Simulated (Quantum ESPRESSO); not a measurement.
# C (Diamond): potentials for phonons, part 2 of 3

Wanted: the same phonon run on C (Diamond) at several levels.

Quantum ESPRESSO 7.5; DFT LDA, scalar-relativistic, plane waves, PseudoDojo norm-conserving pseudopotentials.

So far. Step 2 (A probe with smearing): A gap of 4.1 eV opens on this mesh, so the crystal is taken as an insulator; the start stands at -11 GPa. Step 4 (Self-consistent run for the response): The cell stands at -0.24 GPa, close enough for stiff modes, while soft ones can move. The relaxed cell has a = 3.538 Å (conventional setting).

## 5. Linear response at Γ

At q = 0 one unit cell holds all displacements; symmetry groups them into irreducible representations that are solved one by one. The response to a field gives ε∞ and the Born charges, which polar modes need.

The input, ph.in:

```
phonons
&inputph
   prefix = 'x'
   outdir = './tmp'
   fildyn = 'g.dyn'
   tr2_ph = 1.0d-18
   epsil = .true.
/
0.000000000000 0.000000000000 0.000000000000
```

Command:

```sh
OMP_NUM_THREADS=1 mpirun -n 4 ph.x -nk 4 -in ph.in > ph.out
```

Output:

```text
[banners, grids, parts of the stress and lines that vanish by symmetry left out]
[banner, memory and clock lines left out]
Program PHONON v.7.5

     ./tmp/x.save/

     IMPORTANT: XC functional enforced from input :
     Exchange-correlation= PW
                           (   1   4   0   0   0   0   0)
     Any further DFT definition will be discarded
     Please, verify this is what you really want

     G-vector sticks info

     Reading collected, re-writing distributed wavefunctions in ./tmp/

     Number and degeneracy of irreps per q-point
       N         xq(1)         xq(2)         xq(3)   N irreps
       1   0.000000000   0.000000000   0.000000000       2
        3   3

     Calculation of q =    0.0000000   0.0000000   0.0000000

     phonons

     bravais-lattice index     =            0
     lattice parameter (alat)  =       4.7270  a.u.
     unit-cell volume          =      74.6844 (a.u.)^3
     number of atoms/cell      =            2
     number of atomic types    =            1
     kinetic-energy cut-off    =      82.0000  Ry
     charge density cut-off    =     328.0000  Ry
     convergence threshold     =      1.0E-18
     beta                      =       0.7000
     number of iterations used =            4
     Exchange-correlation= PW
                           (   1   4   0   0   0   0   0)

     celldm(1)=    4.72696  celldm(2)=    0.00000  celldm(3)=    0.00000
     celldm(4)=    0.00000  celldm(5)=    0.00000  celldm(6)=    0.00000

     crystal axes: (cart. coord. in units of alat)
               a(1) = (  0.0000  0.7071  0.7071 )
               a(2) = (  0.7071  0.0000  0.7071 )
               a(3) = (  0.7071  0.7071  0.0000 )

     reciprocal axes: (cart. coord. in units 2 pi/alat)
               b(1) = ( -0.7071  0.7071  0.7071 )
               b(2) = (  0.7071 -0.7071  0.7071 )
               b(3) = (  0.7071  0.7071 -0.7071 )

     Atoms inside the unit cell:

     Cartesian axes

     site n.  atom      mass           positions (alat units)
        1  C      12.0110   tau(    1) = (    0.00000    0.00000    0.00000  )
        2  C      12.0110   tau(    2) = (    0.35355    0.35355    0.35355  )

     Computing dynamical matrix for
                    q = (   0.0000000   0.0000000   0.0000000 )

     49 Sym.Ops. (with q -> -q+G )

     G cutoff =  185.6425  (   7583 G-vectors)     FFT grid: ( 32, 32, 32)
     number of k points=    47
                       cart. coord. in units 2pi/alat
        k(    1) = (   0.0000000   0.0000000   0.0000000), wk =   0.0020000
        k(    2) = (   0.0707107   0.0707107  -0.0707107), wk =   0.0160000
        k(    3) = (   0.1414214   0.1414214  -0.1414214), wk =   0.0160000
        [... further k-points left out ...]

     PseudoPot. # 1 for C  read from file:
     ./pseudo/C.upf
     Pseudo is Norm-conserving + core correction, Zval =  4.0
     Using radial grid of 1234 points,  4 beta functions with:
                l(1) =   0
                l(2) =   0
                l(3) =   1
                l(4) =   1

     Mode symmetry, O_h (m-3m)  point group:

     Electric field:
     Dielectric constant
     Born effective charges as d Force / d E

     Atomic displacements:
     There are    2 irreducible representations

     Representation     1      3 modes -  To be done

     Representation     2      3 modes -  To be done

     Alpha used in Ewald sum =   2.8000

     Electric Fields Calculation

      iter #   1   av.it.:   6.3
      thresh= 1.000E-02 alpha_mix =  0.700 |ddv_scf|^2 =  2.586E-08

      iter #   2   av.it.:  10.4
      thresh= 1.608E-05 alpha_mix =  0.700 |ddv_scf|^2 =  3.387E-10

      iter #   3   av.it.:  10.7
      thresh= 1.840E-06 alpha_mix =  0.700 |ddv_scf|^2 =  1.221E-11

      iter #   4   av.it.:  10.9
      thresh= 3.494E-07 alpha_mix =  0.700 |ddv_scf|^2 =  2.644E-14

      iter #   5   av.it.:  10.0
      thresh= 1.626E-08 alpha_mix =  0.700 |ddv_scf|^2 =  1.731E-18

      iter #   6   av.it.:  10.1
      thresh= 1.316E-10 alpha_mix =  0.700 |ddv_scf|^2 =  5.179E-20

     End of electric fields calculation

          Dielectric constant in cartesian axis

          (       5.714611895      -0.000000000      -0.000000000 )
          (      -0.000000000       5.714611895      -0.000000000 )
          (      -0.000000000      -0.000000000       5.714611895 )

          Effective charges (d Force / dE) in cartesian axis without acoustic sum rule applied (asr)

           atom    1  C     Mean Z*:       -0.00121
      Ex  (       -0.00121        0.00000       -0.00000 )
      Ey  (        0.00000       -0.00121        0.00000 )
      Ez  (       -0.00000       -0.00000       -0.00121 )
           atom    2  C     Mean Z*:       -0.00121
      Ex  (       -0.00121        0.00000       -0.00000 )
      Ey  (        0.00000       -0.00121       -0.00000 )
      Ez  (        0.00000       -0.00000       -0.00121 )

          Effective charges Sum: Mean:       -0.00242
             -0.00242        0.00000       -0.00000
              0.00000       -0.00242       -0.00000
             -0.00000       -0.00000       -0.00242

          Effective charges (d Force / dE) in cartesian axis with asr applied:
           atom    1  C     Mean Z*:       -0.00000
      E*x (        0.00000       -0.00000       -0.00000 )
      E*y (       -0.00000       -0.00000        0.00000 )
      E*z (       -0.00000        0.00000       -0.00000 )
           atom    2  C     Mean Z*:        0.00000
      E*x (       -0.00000        0.00000        0.00000 )
      E*y (        0.00000        0.00000       -0.00000 )
      E*z (        0.00000       -0.00000        0.00000 )

     Representation #   1 modes #   1   2   3

     Self-consistent Calculation

      iter #   1   av.it.:   6.8
      thresh= 1.000E-02 alpha_mix =  0.700 |ddv_scf|^2 =  1.978E-07

      iter #   2   av.it.:  10.6
      thresh= 4.448E-05 alpha_mix =  0.700 |ddv_scf|^2 =  1.525E-09

      iter #   3   av.it.:  10.4
      thresh= 3.905E-06 alpha_mix =  0.700 |ddv_scf|^2 =  5.231E-11

      iter #   4   av.it.:  10.9
      thresh= 7.233E-07 alpha_mix =  0.700 |ddv_scf|^2 =  1.056E-13

      iter #   5   av.it.:  10.7
      thresh= 3.250E-08 alpha_mix =  0.700 |ddv_scf|^2 =  1.172E-16

      iter #   6   av.it.:  10.5
      thresh= 1.083E-09 alpha_mix =  0.700 |ddv_scf|^2 =  4.460E-18

      iter #   7   av.it.:  10.6
      thresh= 2.112E-10 alpha_mix =  0.700 |ddv_scf|^2 =  6.957E-21

     End of self-consistent calculation

     Convergence has been achieved

     Representation #   2 modes #   4   5   6

     Self-consistent Calculation

      iter #   1   av.it.:   7.1
      thresh= 1.000E-02 alpha_mix =  0.700 |ddv_scf|^2 =  1.276E-07

      iter #   2   av.it.:  11.0
      thresh= 3.571E-05 alpha_mix =  0.700 |ddv_scf|^2 =  1.115E-09

      iter #   3   av.it.:  11.1
      thresh= 3.339E-06 alpha_mix =  0.700 |ddv_scf|^2 =  6.015E-11

      iter #   4   av.it.:  11.3
      thresh= 7.755E-07 alpha_mix =  0.700 |ddv_scf|^2 =  1.249E-13

      iter #   5   av.it.:  11.1
      thresh= 3.534E-08 alpha_mix =  0.700 |ddv_scf|^2 =  2.804E-17

      iter #   6   av.it.:  10.2
      thresh= 5.296E-10 alpha_mix =  0.700 |ddv_scf|^2 =  1.998E-18

      iter #   7   av.it.:  10.9
      thresh= 1.413E-10 alpha_mix =  0.700 |ddv_scf|^2 =  2.521E-22

     End of self-consistent calculation

     Convergence has been achieved

     Number of q in the star =    1
     List of q in the star:
          1   0.000000000   0.000000000   0.000000000

          Dielectric constant in cartesian axis

          (       5.714611895      -0.000000000      -0.000000000 )
          (      -0.000000000       5.714611895      -0.000000000 )
          (      -0.000000000      -0.000000000       5.714611895 )

          Effective charges (d Force / dE) in cartesian axis without acoustic sum rule applied (asr)

           atom    1  C     Mean Z*:       -0.00121
      Ex  (       -0.00121        0.00000       -0.00000 )
      Ey  (        0.00000       -0.00121        0.00000 )
      Ez  (       -0.00000       -0.00000       -0.00121 )
           atom    2  C     Mean Z*:       -0.00121
      Ex  (       -0.00121        0.00000       -0.00000 )
      Ey  (        0.00000       -0.00121       -0.00000 )
      Ez  (        0.00000       -0.00000       -0.00121 )

          Effective charges Sum: Mean:       -0.00242
             -0.00242        0.00000       -0.00000
              0.00000       -0.00242       -0.00000
             -0.00000       -0.00000       -0.00242

          Effective charges (d Force / dE) in cartesian axis with asr applied:
           atom    1  C     Mean Z*:       -0.00000
      E*x (        0.00000       -0.00000       -0.00000 )
      E*y (       -0.00000       -0.00000        0.00000 )
      E*z (       -0.00000        0.00000       -0.00000 )
           atom    2  C     Mean Z*:        0.00000
      E*x (       -0.00000        0.00000        0.00000 )
      E*y (        0.00000        0.00000       -0.00000 )
      E*z (        0.00000       -0.00000        0.00000 )

     Diagonalizing the dynamical matrix

     q = (    0.000000000   0.000000000   0.000000000 )

 **************************************************************************
     freq (    1) =      -0.031705 [THz] =      -1.057568 [cm-1]
     freq (    2) =      -0.031705 [THz] =      -1.057568 [cm-1]
     freq (    3) =      -0.031705 [THz] =      -1.057568 [cm-1]
     freq (    4) =      39.632174 [THz] =    1321.987041 [cm-1]
     freq (    5) =      39.632174 [THz] =    1321.987041 [cm-1]
     freq (    6) =      39.632174 [THz] =    1321.987041 [cm-1]
 **************************************************************************

     Mode symmetry, O_h (m-3m)  point group:

     freq (   1-   3) =         -1.1  [cm-1]   --> T_1u G_15  G_4- I
     freq (   4-   6) =       1322.0  [cm-1]   --> T_2g G_25' G_5+ R
```

The job ended after 11 s (4 MPI ranks of Intel Xeon 6975P-C (Granite Rapids), shared host; 44 s of CPU time).

This step gave:

```
miss of the charge sum rule                                       : 0.00242 e
largest acoustic frequency at the zone centre before the sum rule : -1.06 cm⁻¹
highest optical zone-centre mode (no LO-TO term)                  : 1322 cm⁻¹
lowest optical zone-centre mode                                   : 1322 cm⁻¹
mean high-frequency dielectric constant                           : 5.715
```

Born charge (rows field, columns displacement), before the sum rule (e), principal values of the symmetric part by kind of site:

```csv
atom,atoms with these values,low,middle,high,mean
C1,2,-0.0012,-0.0012,-0.0012,-0.0012
```

In full for C1:

```
-0.0012  0.0000  0.0000
 0.0000 -0.0012  0.0000
 0.0000  0.0000 -0.0012
```

High-frequency dielectric tensor:

```
5.71 0.00 0.00
0.00 5.71 0.00
0.00 0.00 5.71
```

The acoustic modes at Γ come out as far as 1.1 cm⁻¹ from zero, where they should vanish, a small numerical error; the Born charges miss their sum rule by 0.0024 e, which is good.

## 6. Zone-centre analysis

A rigid shift of the crystal must cost nothing, but grids and finite bases break this; the acoustic sum rule is imposed before the matrix is diagonalised again.

The input, dynmat.in:

```
&input
   fildyn = 'g.dyn'
   asr = 'simple'
   fileig = 'dynmat.eig'
   lperm = .true.
/
```

Command:

```sh
dynmat.x -in dynmat.in > dynmat.out
```

Output:

```text
[banner, memory and clock lines left out]
Program DYNMAT v.7.5

     Reading Dynamical Matrix from file g.dyn
     ...Force constants read
     ...epsilon and Z* read
     A direction for q was not specified:TO-LO splitting will be absent

     Polarizability (A^3 units)
     multiply by 0.388872 for Clausius-Mossotti correction
         4.152117   -0.000000   -0.000000
        -0.000000    4.152117   -0.000000
        -0.000000   -0.000000    4.152117

     IR activities are in (D/A)^2/amu units

# mode   [cm-1]    [THz]      IR
    1      0.00    0.0000    0.0000
    2      0.00    0.0000    0.0000
    3      0.00    0.0000    0.0000
    4   1321.99   39.6322    0.0000
    5   1321.99   39.6322    0.0000
    6   1321.99   39.6322    0.0000

Electronic dielectric permittivity tensor (relative, adimensional)
         5.714612   -0.000000   -0.000000
        -0.000000    5.714612   -0.000000
        -0.000000   -0.000000    5.714612

 ... with zone-center polar mode contributions
         5.714612    0.000000    0.000000
         0.000000    5.714612    0.000000
         0.000000    0.000000    5.714612
```

The job ended after 0.65 s (1 thread).

Unit eigenvectors of the mass-weighted matrix after the sum rule; no LO-TO term. Modes at Γ:

```csv
mode,frequency (cm⁻¹),symmetry
1,0.0,acoustic
2,0.0,acoustic
3,0.0,acoustic
4,1322.0,T2g
5,1322.0,T2g
6,1322.0,T2g
```

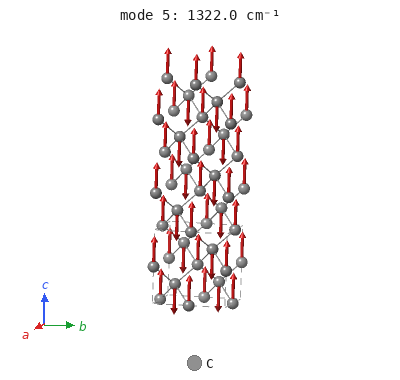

Displacement patterns of mode 5 at Γ; arrows are exaggerated. 1×1×3 conventional cells are drawn. Some periodic images of atoms are drawn too.

The rule moves no optical mode by more than 0.1 cm⁻¹.

## 7. Relaxing the cell and atoms, LDA, GBRV ultrasoft

Each level has its own equilibrium cell, and frequencies belong to that cell.

The potential files change with the level, under the same file names as before.

This step: DFT LDA, scalar-relativistic, plane waves, GBRV ultrasoft pseudopotentials (Quantum ESPRESSO 7.5).

The input, relax.in:

```
&control
   calculation = 'vc-relax'
   prefix = 'x'
   outdir = './tmp'
   pseudo_dir = './pseudo'
   tprnfor = .true.
   tstress = .true.
   forc_conv_thr = 2.0d-05
   etot_conv_thr = 1.0d-07
   nstep = 40
/
&system
   ibrav = 0
   nat = 2
   ntyp = 1
   ecutwfc = 54
   ecutrho = 324.0
   occupations = 'fixed'
   nbnd = 6
/
&electrons
   conv_thr = 1.0d-11
   mixing_beta = 0.7
   electron_maxstep = 100
/
&ions
/
&cell
   press_conv_thr = 0.2
/
ATOMIC_SPECIES
 C      12.0110  C.upf
CELL_PARAMETERS angstrom
     0.000000000    1.768755642    1.768755642
     1.768755642    0.000000000    1.768755642
     1.768755642    1.768755642    0.000000000
ATOMIC_POSITIONS crystal
 C      0.000000000   0.000000000   0.000000000
 C      0.250000000   0.250000000   0.250000000
K_POINTS automatic
 10 10 10 0 0 0
```

Command:

```sh
OMP_NUM_THREADS=1 mpirun -n 4 pw.x -nk 4 -in relax.in > relax.out
```

Output:

```text
[banners, grids, parts of the stress and lines that vanish by symmetry left out]
[banner, memory and clock lines left out]
Program PWSCF v.7.5

[...]
kinetic-energy cutoff     =      54.0000  Ry
     charge density cutoff     =     324.0000  Ry
     scf convergence threshold =      1.0E-11
[...]
energy convergence thresh.=      1.0E-07
     force convergence thresh. =      2.0E-05
     press convergence thresh. =      2.0E-01
     Exchange-correlation= SLA  PZ   NOGX NOGC
                           (   1   1   0   0   0   0   0)
[...]
48 Sym. Ops., with inversion, found (24 have fractional translation)
[...]
number of k points=    47
[...]
End of self-consistent calculation
[...]
highest occupied, lowest unoccupied level (ev):    13.5374   17.7419
!    total energy              =     -23.05761121 Ry
[...]
scf convergence threshold =      1.0E-13
[...]
press convergence thresh. =      2.0E-01
     Exchange-correlation= SLA  PZ   NOGX NOGC
                           (   1   1   0   0   0   0   0)
[...]
48 Sym. Ops., with inversion, found (24 have fractional translation)
[...]
number of k points=    47
[...]
c_bands:  1 eigenvalues not converged
     c_bands:  1 eigenvalues not converged
[...]
End of self-consistent calculation
[...]
highest occupied, lowest unoccupied level (ev):    13.6098   17.8238
!    total energy              =     -23.05762928 Ry
[...]
convergence has been achieved in   9 iterations
[...]
atom    1 type  1   force =     0.00000000   -0.00000000   -0.00000000
     atom    2 type  1   force =    -0.00000000    0.00000000    0.00000000
     Total force =     0.000000     Total SCF correction =     0.000000
[...]
total   stress  (Ry/bohr**3)                   (kbar)     P=        0.06
[...]
XML data file, charge density, pseudopotentials, collected wavefunctions
```

Wall time 2.8 s (4 MPI ranks).

The steps of the relaxation:

```csv
step,energy less that of the first step (eV),largest force (eV/Å),pressure (GPa),volume (Å³)
1,0.0000,0.0000,-1.81,11.07
2,0.0002,0.0000,2.49,10.97
3,-0.0002,0.0000,-0.01,11.02
4,-0.0002,0.0000,0.01,11.02
5,-0.0002,0.0000,0.01,11.02
```

```csv
"conventional cell, symmetrised",before,after,change
a (Å),3.538,3.533,-0.1 %
b (Å),3.538,3.533,-0.1 %
c (Å),3.538,3.533,-0.1 %
volume (Å³/atom),5.53,5.51,-0.4 %
```

The relaxed structure:

```xyz
2
Lattice="0.0000 1.7664 1.7664 1.7664 0.0000 1.7664 1.7664 1.7664 0.0000" Properties=species:S:1:pos:R:3 pbc="T T T"
C     0.0000    0.0000    0.0000
C     0.8832    0.8832    0.8832
```

This step gave:

| Property | Result |
| --- | --- |
| volume per atom | 5.512 Å³ |
| pressure | 0.006000 GPa |
| gap on the k-mesh | 4.214 eV |

The volume changes by -0.4 % from the cell with which this run began.

## 8. Self-consistent run for the response, LDA, GBRV ultrasoft

The input, scf.in:

```
&control
   calculation = 'scf'
   prefix = 'x'
   outdir = './tmp'
   pseudo_dir = './pseudo'
   tprnfor = .true.
   tstress = .true.
/
&system
   ibrav = 0
   nat = 2
   ntyp = 1
   ecutwfc = 45.0
   ecutrho = 270.0
   occupations = 'fixed'
   nbnd = 6
/
&electrons
   conv_thr = 1.0d-12
   mixing_beta = 0.7
   electron_maxstep = 100
/
ATOMIC_SPECIES
 C      12.0110  C.upf
CELL_PARAMETERS angstrom
     0.000000000    1.766426854    1.766426854
     1.766426854    0.000000000    1.766426854
     1.766426854    1.766426854    0.000000000
ATOMIC_POSITIONS crystal
 C      0.000000000   0.000000000   0.000000000
 C      0.250000000   0.250000000   0.250000000
K_POINTS automatic
 10 10 10 0 0 0
```

Command:

```sh
OMP_NUM_THREADS=1 mpirun -n 4 pw.x -nk 4 -in scf.in > scf.out
```

Output:

```text
[banners, grids, parts of the stress and lines that vanish by symmetry left out]
[banner, memory and clock lines left out]
Program PWSCF v.7.5

[...]
kinetic-energy cutoff     =      45.0000  Ry
     charge density cutoff     =     270.0000  Ry
     scf convergence threshold =      1.0E-12
[...]
Exchange-correlation= SLA  PZ   NOGX NOGC
                           (   1   1   0   0   0   0   0)
[...]
48 Sym. Ops., with inversion, found (24 have fractional translation)
[...]
number of k points=    47
[...]
End of self-consistent calculation
[...]
highest occupied, lowest unoccupied level (ev):    13.6115   17.8240
!    total energy              =     -23.05743045 Ry
[...]
convergence has been achieved in   8 iterations
[...]
atom    1 type  1   force =     0.00000000    0.00000000   -0.00000000
     atom    2 type  1   force =    -0.00000000    0.00000000   -0.00000000
     Total force =     0.000000     Total SCF correction =     0.000000
[...]
total   stress  (Ry/bohr**3)                   (kbar)     P=       -3.42
[...]
XML data file, charge density, pseudopotentials, collected wavefunctions
```

Run time: 1.7 s. Hardware: 4 MPI ranks.

Numbers from this step:

```
pressure          : -0.3420 GPa
gap on the k-mesh : 4.213 eV
```

(Part 2 of 3 ends here.)

[Host names and launcher messages were left out of these logs when they were recorded.]

[Logs are printed without paths, hosts, clocks, repeated set-up lines and the standing remarks that a program may print on its own settings, such as how far it seeks lower states.]

[Hosts, paths, dates, database ids (printed as entryN), source tags and the programs' standing remarks are cut or masked in the printed files.]
